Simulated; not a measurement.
# Angle-resolved view of monolayer T-CdCl2

Aim: the bands that angle-resolved photoemission would see on monolayer T-CdCl2, and the vacuum level.

Main program and level: unnamed code; DFT, PBEsol, plane-wave PAW, default files, scalar-relativistic, in the first sound run; inputs show where later runs differ.

### 1. Starting point

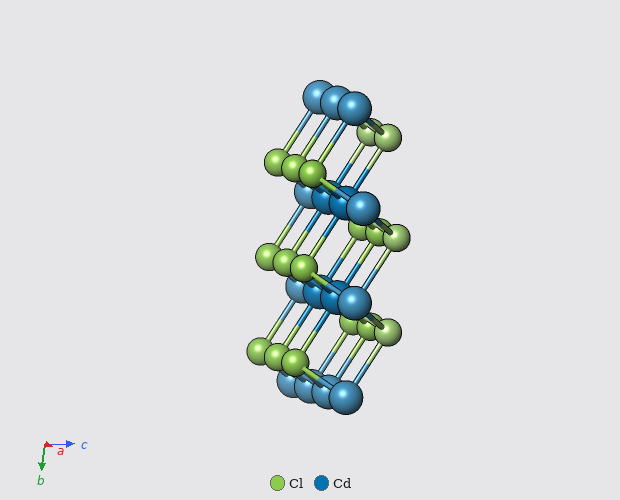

The cell as given, from the side, with the c axis across the page (chlorine green, cadmium blue). 2×2×1 cells are drawn. Some periodic images of atoms are drawn too.

The cell holds 3 atoms: 2 Cl and 1 Cd. Cell: a = 3.850 Å, b = 3.850 Å, c = 17.910 Å, α = 90.0°, β = 90.0°, γ = 120.0°. It derives from CdCl2. How the cell was made: sheets cut from a layered crystal; 1 sheet. Regions: L1, 1 atom (1 Cl); L2, 1 atom (1 Cd); L3, 1 atom (1 Cl). Vacuum lies along c.

### 2. Relaxing the atoms

Levels and vacuum steps follow bond lengths, so the atoms are relaxed first. A dispersion term is on.

Contents of input.yaml:

```yaml
crystal:
  lattice:
    - [3.85, 0.0, 0.0]
    - [-1.925, 3.334197805, 0.0]
    - [0.0, 0.0, 17.91]
  atoms:
    - { symbol: Cl, position: [0.333333333, 0.666666667, 0.581239531] }
    - { symbol: Cd, position: [0.666666667, 0.333333333, 0.5] }
    - { symbol: Cl, position: [0.0, 0.0, 0.418760469] }
kpoints:
  mp_grid: { grid: [6, 6, 1] }
scf:
  occupations: { method: fermi_dirac, width: 0.02 }
  n_extra_bands: 8
hamiltonian:
  xc: pbesol
  pseudopotentials: { kind: paw }
  dispersion: d3bj
output:
  forces: true
  write_potential: true
  volumetric_format: []
relax:
  f_tol: 0.03
  max_steps: 45
  cell: { fix: [c, alpha, beta] }
```

Run with:

```sh
dft run input.yaml --threads 2 --pin off --max-ram 4096MiB --backend cpu --events-out ev --progress --plain --runs-dir out
```

Numbers of over 12 decimals in the logs are rounded to 6 here.

The log of the run:

```text
scf.n_extra_bands = 8 over 17 filled bands (N_el = 34.0): the run solves 25 bands
Engine: dft, x86_64-unknown-linux-gnu
Pseudopotentials: kind: paw
Pseudopotential: Cl, paw, valence charge 7, recommended cutoff 420 eV (normal), Cl.paw
Pseudopotential: Cd, paw, valence charge 20, recommended cutoff 420 eV (normal), Cd.paw
Functional definition: PBEsol
  exchange = pbesol_x
  correlation = pbesol_c
Crystal: 3 atoms, lattice volume = 229.905 Å³
Basis set: ecut = 420 eV, 4511 PW (Γ), exchange–correlation on 54×54×240 points (8 copies of the dense FFT grid, shifted against one another)
Bands: 25, of which v1, the nominal top of the filled ones, is band 17 counted from 1 (16 counted from 0)
Symmetry: 12 space group operations
Space group: P-3m1 (ITA 164), of the structure as read, at distance tolerance 6.1e-5 Å
k-points: 7 of 36
Non-local potential: Cl, projectors of the file, l = 0: 2, l = 1: 2, l = 2: 2
Non-local potential: Cd, projectors of the file, l = 0: 3, l = 1: 2, l = 2: 2, l = 3: 1
PAW form: soft (Blöchl's): semilocal exchange-correlation on the pseudo side does not see the compensation charge
PAW frozen core: Cl, regenerated for the run's functional, and the local potential with it (the file was generated under x = pbe(κ = 0.804, μ = 0.219515), c = pbe(β = 0.066725))
PAW frozen core: Cd, regenerated for the run's functional, and the local potential with it (the file was generated under x = pbe(κ = 0.804, μ = 0.219515), c = pbe(β = 0.066725))
PAW one-centre angular grid: Cl, 110 points (default); XC on 64 Gauss nodes
PAW one-centre angular grid: Cd, 590 points (default); XC on 64 Gauss nodes
Initial density: superposition of atomic densities (neutral atoms: chi_scale 0, normalization atom), corrected by the library's trained network
Initial wavefunctions: pseudopotential atomic-orbital guess
Functional: x = pbesol(κ = 0.804, μ = 0.123457), c = pbesol(β = 0.046)
SCF iter   1: F=—  HF=-10309.312769 eV  |F-HF|=—  |Δ(HF+E_count)|=         —  Δρ=2.87e-3  dr2=2.52e-2  ethr=1.77e-3  ⟨swp⟩=9.3  Hψ=1047  notcnv=0
preconditioner: auto → Resta (q_TF=auto, 1.984 Å⁻¹)  ε∞=1.8  [insulator: Δε(μ)=3.803 eV  Ē_g=13.590 eV  σ=0.020 eV  W_gap=1.00  n_scr=28 (ndim 8)  ℏωp=12.5 eV  f_vac=0.670  D(μ)=0.00/eV (n_scr^D=0)  ε∞_Penn≈1.8  vacuum switching on, ρ_ref=1.3e-2 e/Å³]
SCF iter   2: F=—  HF=-10309.303971 eV  |F-HF|=—  |Δ(HF+E_count)|=   8.80e-3  Δρ=8.82e-4  dr2=1.79e-3  ethr=7.42e-5  ⟨swp⟩=2.9  Hψ=357  notcnv=0  defer=20
SCF iter   3: F=—  HF=-10309.303741 eV  |F-HF|=—  |Δ(HF+E_count)|=   2.30e-4  Δρ=2.75e-4  dr2=1.06e-4  ethr=5.25e-6  ⟨swp⟩=2.7  Hψ=253  notcnv=0  defer=20
SCF iter   4: F=—  HF=-10309.303785 eV  |F-HF|=—  |Δ(HF+E_count)|=   4.45e-5  Δρ=1.25e-4  dr2=5.13e-5  ethr=3.11e-7  ⟨swp⟩=2.6  Hψ=278  notcnv=0  defer=20
SCF iter   5: F=—  HF=-10309.303815 eV  |F-HF|=—  |Δ(HF+E_count)|=   3.02e-5  Δρ=2.13e-5  dr2=1.55e-6  ethr=1.51e-7  ⟨swp⟩=2.0  Hψ=248  notcnv=0  defer=20
SCF iter   6: F=—  HF=-10309.303816 eV  |F-HF|=—  |Δ(HF+E_count)|=   6.04e-7  Δρ=7.67e-6  dr2=1.49e-7  ethr=4.57e-9  ⟨swp⟩=2.0  Hψ=246  notcnv=0  defer=20
SCF iter   7: F=-10309.303816 eV  HF=-10309.303816 eV  |F-HF|=6.84e-10  |Δ(HF+E_count)|=   2.82e-8  Δρ=8.99e-7  dr2=2.08e-9  ethr=2.94e-10  ⟨swp⟩=9.1  Hψ=982  notcnv=0
SCF 1 converged in 7 iterations: F = -10309.303816 eV  dr2 = 2.08e-9
  greatest PAW one-centre occupation: 1.000 electrons in one spin orbital (limit 2), on the Cd atom at site 1 (counted from 0), in its partial waves of l = 0
relax step   1: F+E_penalty+E_count = -10309.30381590 eV  Δ(F+E_penalty+E_count) = +0.000e0 eV  max|allowed force component| = 2.766e-1 eV/Å  Δτ_max = 0.0000 Å  P = -0.734 GPa  Ω = 229.905 Å³  fix = [c, alpha, beta]  reactions: c -0.564 GPa  (7 SCF iters, dr2 threshold 1.00e-7 eV, accepted)
Crystal: 3 atoms, lattice volume = 225.169 Å³
Basis set: ecut = 420 eV, 4415 PW (Γ), exchange–correlation on 54×54×240 points (8 copies of the dense FFT grid, shifted against one another)
Initial density: handed on by an earlier stage of this run
Initial wavefunctions: those handed on with the density
iter 1 solved again at ethr=1.89e-5 eV; its pass at ethr=3.10e-3 eV (dr2=6.43e-3 eV) is discarded
SCF iter   1: F=—  HF=-10309.320445 eV  |F-HF|=—  |Δ(HF+E_count)|=         —  Δρ=1.31e-3  dr2=6.35e-3  ethr=1.89e-5  ⟨swp⟩=2.9  Hψ=1029  notcnv=0
preconditioner: auto → Resta (q_TF=auto, 1.991 Å⁻¹)  ε∞=1.8  [insulator: Δε(μ)=4.084 eV  Ē_g=13.818 eV  σ=0.020 eV  W_gap=1.00  n_scr=28 (ndim 8)  ℏωp=12.6 eV  f_vac=0.676  D(μ)=0.00/eV (n_scr^D=0)  ε∞_Penn≈1.8  vacuum switching on, ρ_ref=1.4e-2 e/Å³]
SCF iter   2: F=—  HF=-10309.318654 eV  |F-HF|=—  |Δ(HF+E_count)|=   1.79e-3  Δρ=6.26e-4  dr2=5.18e-4  ethr=1.87e-5  ⟨swp⟩=2.0  Hψ=266  notcnv=0
SCF iter   3: F=—  HF=-10309.318553 eV  |F-HF|=—  |Δ(HF+E_count)|=   1.00e-4  Δρ=1.99e-4  dr2=6.15e-5  ethr=1.52e-6  ⟨swp⟩=2.0  Hψ=288  notcnv=0
SCF iter   4: F=—  HF=-10309.318584 eV  |F-HF|=—  |Δ(HF+E_count)|=   3.11e-5  Δρ=4.00e-5  dr2=2.76e-6  ethr=1.81e-7  ⟨swp⟩=2.6  Hψ=251  notcnv=0
SCF iter   5: F=-10309.318586 eV  HF=-10309.318586 eV  |F-HF|=9.03e-8  |Δ(HF+E_count)|=   1.47e-6  Δρ=1.20e-5  dr2=2.54e-7  ethr=8.82e-10  ⟨swp⟩=10.1  Hψ=1110  notcnv=0
SCF 2 converged in 5 iterations: F = -10309.318586 eV  dr2 = 2.54e-7
relax step   2: F+E_penalty+E_count = -10309.31858595 eV  Δ(F+E_penalty+E_count) = -1.477e-2 eV  max|allowed force component| = 2.313e-1 eV/Å  Δτ_max = 0.0632 Å  P = +0.241 GPa  Ω = 225.169 Å³  energy of the carried Pulay correction = +1.593e-4 eV  fix = [c, alpha, beta]  reactions: c +0.454 GPa  (5 SCF iters, dr2 threshold 3.00e-7 eV, accepted)
Crystal: 3 atoms, lattice volume = 223.730 Å³
Basis set: ecut = 420 eV, 4403 PW (Γ), exchange–correlation on 54×54×240 points (8 copies of the dense FFT grid, shifted against one another)
iter 1 solved again at ethr=7.17e-6 eV; its pass at ethr=3.10e-3 eV (dr2=2.44e-3 eV) is discarded
SCF iter   1: F=—  HF=-10309.329348 eV  |F-HF|=—  |Δ(HF+E_count)|=         —  Δρ=8.91e-4  dr2=2.54e-3  ethr=7.17e-6  ⟨swp⟩=3.4  Hψ=1078  notcnv=0
preconditioner: auto → Resta (q_TF=auto, 1.993 Å⁻¹)  ε∞=1.9  [insulator: Δε(μ)=4.035 eV  Ē_g=13.727 eV  σ=0.020 eV  W_gap=1.00  n_scr=28 (ndim 8)  ℏωp=12.7 eV  f_vac=0.672  D(μ)=0.00/eV (n_scr^D=0)  ε∞_Penn≈1.9  vacuum switching on, ρ_ref=1.4e-2 e/Å³]
SCF iter   2: F=—  HF=-10309.328650 eV  |F-HF|=—  |Δ(HF+E_count)|=   6.98e-4  Δρ=4.37e-4  dr2=2.75e-4  ethr=7.17e-6  ⟨swp⟩=2.0  Hψ=255  notcnv=0
SCF iter   3: F=—  HF=-10309.328581 eV  |F-HF|=—  |Δ(HF+E_count)|=   6.87e-5  Δρ=1.27e-4  dr2=2.95e-5  ethr=8.09e-7  ⟨swp⟩=2.3  Hψ=269  notcnv=0
SCF iter   4: F=—  HF=-10309.328578 eV  |F-HF|=—  |Δ(HF+E_count)|=   3.63e-6  Δρ=3.15e-5  dr2=1.43e-6  ethr=8.67e-8  ⟨swp⟩=3.0  Hψ=266  notcnv=0
SCF iter   5: F=-10309.328578 eV  HF=-10309.328578 eV  |F-HF|=3.68e-9  |Δ(HF+E_count)|=   2.89e-7  Δρ=1.08e-5  dr2=1.76e-7  ethr=8.82e-10  ⟨swp⟩=10.0  Hψ=1111  notcnv=0
SCF 3 converged in 5 iterations: F = -10309.328578 eV  dr2 = 1.76e-7
relax step   3: F+E_penalty+E_count = -10309.32857783 eV  Δ(F+E_penalty+E_count) = -9.992e-3 eV  max|allowed force component| = 1.225e-2 eV/Å  Δτ_max = 0.0412 Å  P = -0.074 GPa  Ω = 223.730 Å³  energy of the carried Pulay correction = +2.084e-4 eV  fix = [c, alpha, beta]  reactions: c +0.021 GPa  (5 SCF iters, dr2 threshold 3.00e-7 eV, accepted)
[...]
relax step   4: F+E_penalty+E_count = -10309.32976398 eV  Δ(F+E_penalty+E_count) = -1.186e-3 eV  max|allowed force component| = 6.154e-3 eV/Å  Δτ_max = 0.0120 Å  P = -0.037 GPa  Ω = 221.749 Å³  energy of the carried Pulay correction = +2.764e-4 eV  fix = [c, alpha, beta]  reactions: c -0.017 GPa  (5 SCF iters, dr2 threshold 3.67e-8 eV, accepted)
Initial wavefunctions: pseudopotential atomic-orbital guess (no wavefunctions were taken with the density)
iter 1 solved again at ethr=1.89e-6 eV; its pass at ethr=3.10e-3 eV (dr2=6.43e-4 eV) is discarded
SCF iter   1: F=—  HF=-10309.329428 eV  |F-HF|=—  |Δ(HF+E_count)|=         —  Δρ=3.05e-5  dr2=3.24e-7  ethr=1.89e-6  ⟨swp⟩=3.3  Hψ=1443  notcnv=0
eigensolver tolerance schedule: the retry pair's looser diagonalisation over-reported the residual by 1984.91 of it (diagonalisation noise at an unbounded share of the residual, at the tolerance the schedule requests for it); recorded, not acted on — ethr = c·dr2/N_el stays at c = 1.0e-1
preconditioner: auto → Resta (q_TF=auto, 1.996 Å⁻¹)  ε∞=1.9  [insulator: Δε(μ)=4.021 eV  Ē_g=13.761 eV  σ=0.020 eV  W_gap=1.00  n_scr=28 (ndim 8)  ℏωp=12.7 eV  f_vac=0.670  D(μ)=0.00/eV (n_scr^D=0)  ε∞_Penn≈1.9  vacuum switching on, ρ_ref=1.4e-2 e/Å³]
SCF iter   2: F=—  HF=-10309.329471 eV  |F-HF|=—  |Δ(HF+E_count)|=   4.22e-5  Δρ=1.42e-5  dr2=8.27e-8  ethr=9.52e-10  ⟨swp⟩=3.3  Hψ=369  notcnv=0
SCF iter   3: F=—  HF=-10309.329471 eV  |F-HF|=—  |Δ(HF+E_count)|=   6.31e-8  Δρ=2.87e-6  dr2=4.72e-9  ethr=2.43e-10  ⟨swp⟩=2.0  Hψ=216  notcnv=0
SCF iter   4: F=—  HF=-10309.329471 eV  |F-HF|=—  |Δ(HF+E_count)|=  8.59e-10  Δρ=4.25e-7  dr2=2.17e-10  ethr=1.39e-11  ⟨swp⟩=2.3  Hψ=289  notcnv=0
SCF iter   5: F=—  HF=-10309.329471 eV  |F-HF|=—  |Δ(HF+E_count)|=  1.75e-10  Δρ=1.23e-7  dr2=3.20e-11  ethr=1.00e-12  ⟨swp⟩=8.1  Hψ=885  notcnv=0
SCF iter   6: F=-10309.329471 eV  HF=-10309.329471 eV  |F-HF|=1.64e-11  |Δ(HF+E_count)|=  2.91e-11  Δρ=2.72e-8  dr2=1.91e-12  ethr=1.00e-12  ⟨swp⟩=6.1  Hψ=675  notcnv=0
SCF 5 converged in 6 iterations: F = -10309.329471 eV  dr2 = 1.91e-12
relax step   5: F+E_penalty+E_count = -10309.32947062 eV  Δ(F+E_penalty+E_count) = +2.934e-4 eV  max|allowed force component| = 6.049e-3 eV/Å  Δτ_max = 0.0000 Å  P = -0.036 GPa  Ω = 221.749 Å³  fix = [c, alpha, beta]  reactions: c -0.016 GPa  stress off target by 4.64e-2 GPa on what of the cell is left free  SCF on the basis re-selected at this cell (its energy is not comparable with the rows above)  (6 SCF iters)
basis re-selected at this cell: Δ(F+E_penalty+E_count) = +2.934e-4 eV, ΔP = +0.000 GPa vs the last step (what re-selecting the basis moved, of the pressure what is left beyond the Pulay correction that the steps carried, after the strain that the cell walked since its last selection, with what the two solves' SCF thresholds leave and, on support functions, any second-order correction that the steps lacked; it is no m [...]
SCF converged after 6 iterations
Free energy (F): -10309.329471 eV
Harris-Foulkes:  -10309.329471 eV  (|F-HF|=1.64e-11)
Internal energy: -10309.329471 eV  (E = F + TS)
E sigma→0 (E₀):  -10309.329471 eV
Fermi energy:    -1.939193 eV
--- Per-component energies (eV) ---
  E_band       = -832.300301
  E_kinetic    = 826.008662
  E_local      = -20032.216866  (includes V_loc(G=0)·N_el)
  E_nonlocal   = 96.578080
  E_hartree    = 9638.184984
  E_xc         = -386.138910
  E_vxc        = -462.082393  (∫ρ·V_xc dr)
  E_paw        = -5299.178156  (= ΣΔE_a)
  E_vpaw       = -536.957874  (= ΣTr[D̂ρ^β])
  E_aug_tail   = 0.000200  (compensation charges beyond the density's cutoff)
  E_ewald      = 4847.333079
  E_disp       = -0.399366  (pairwise vdW)
  E_core_change = 0.498824  (= ΣΔE_core)
  E_smearing   = -0.000000  (= −TS)
  E_closure    = -0.000000  (closes the sum)
  Σ components = -10309.329471   (vs F -10309.329471, Δ=0.00e0)
--- Forces (eV/Å), atoms counted from 1 ---
  atom   1  Cl     0.00000000    -0.00000000    -0.00604859
  atom   2  Cd    -0.00000000    -0.00000000     0.00000000
  atom   3  Cl    -0.00000000     0.00000000     0.00604859
  max |Σ_I F_I| component: 3.70e-17 eV/Å
--- Stress (GPa, compression-positive) ---
       -0.046437      -0.000000      -0.000000
        0.000000      -0.046437      -0.000000
       -0.000000      -0.000000      -0.016326
  P = ⅓ Tr σ = -0.0364 GPa (-0.364 kbar)
--- Band table (eV; the first three rows and the last of 7) ---
  k-point 0: bands = [... 13 lower, -4.5863, -4.5863, -3.9601, -3.9601, 0.0612, 2.1580, 3.6958, 3.7661, ... 4 higher]
  k-point 1: bands = [... 13 lower, -4.7947, -4.6817, -4.4906, -4.0041, 0.7175, 2.9814, 3.8439, 4.0946, ... 4 higher]
  k-point 2: bands = [... 13 lower, -5.2493, -5.2417, -4.3175, -4.0436, 1.0919, 3.0331, 4.8729, 4.9286, ... 4 higher]
  k-point 6: bands = [... 13 lower, -6.1417, -5.8633, -4.3264, -4.3264, 1.4739, 4.4479, 4.4479, 5.8437, ... 4 higher]
--- Relaxed structure (4 steps of the walk, 4 accepted, 1 SCFs on fresh bases) ---
  F+E_penalty+E_count = -10309.32947062 eV   max|allowed force component| = 6.049e-3 eV/Å   (the final SCF, on the basis selected at the relaxed cell)
  cell:  # Å, volume = 221.7486 Å³
    - [3.781093, 0, 0]
    - [-1.890547, 3.274523, 0]
    - [0, 0, 17.91]
  atoms:
    - { symbol: Cl, position: [0.333333, 0.666667, 0.580683] }
    - { symbol: Cd, position: [0.666667, 0.333333, 0.5] }
    - { symbol: Cl, position: [0, 0, 0.419317] }
```

Run time: 4.3 s. Hardware: 2 threads of AMD EPYC 7R43, shared host; peak memory 0.5 GiB; 8 s of CPU time.

The steps of the relaxation:

```csv
step,energy less that of the first step (eV),largest force component (eV/Å),pressure (GPa),volume (Å³)
1,0.0000,0.2766,-0.73,229.90
2,-0.0148,0.2313,0.24,225.17
3,-0.0248,0.0123,-0.07,223.73
4,-0.0259,0.0062,-0.04,221.75
5*,-0.0257,0.0060,-0.04,221.75
```

Relaxation steps marked * repeat the geometry before them on a plane-wave basis chosen anew for their cell, so energy and pressure can jump there.

Forces are held to the 12 operations that the run works with; a distortion that breaks them can't arise in this run.

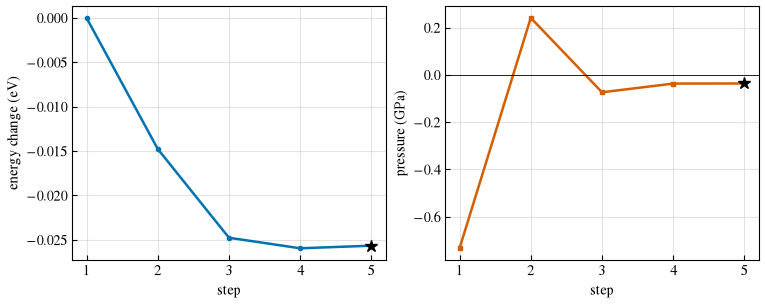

Energy and pressure along the relaxation. Stars mark steps on a basis chosen anew.

```csv
cell as run,before,after,change
a (Å),3.850,3.781,-1.8 %
b (Å),3.850,3.781,-1.8 %
```

Final coordinates:

```xyz
3
Lattice="3.7811 0.0000 0.0000 -1.8905 3.2745 0.0000 0.0000 0.0000 17.9100" Properties=species:S:1:pos:R:3
Cl    0.0000    2.1830   10.4000
Cd    1.8905    1.0915    8.9550
Cl    0.0000    0.0000    7.5100
```

This step gave:

* free energy: -10309.3295 eV
* Fermi energy: -1.939 eV
* symmetry operations: 12
* pressure: -0.03640 GPa
* gap on the k-mesh: 4.021 eV
* ionisation potential, upper face: 7.882 eV
* upper vacuum level less the lowest empty level (Kohn–Sham affinity): 3.861 eV
* ionisation potential, lower face: 7.882 eV

The relaxation ends with a largest force component of 0.0060 eV/Å.

(Part 1 of 3 ends here.)

[Logs are printed without paths, hosts, clocks, repeated set-up lines and the standing remarks that a program may print on its own settings, such as how far it seeks lower states.]

[Hosts, paths, dates, database ids (printed as entryN), source tags and the programs' standing remarks are cut or masked in the printed files.]

[Maps of the electrostatic potential energy from the program leave out the sawtooth potential of an applied field or a dipole correction, so their vacuum need not be flat; work functions include it.]
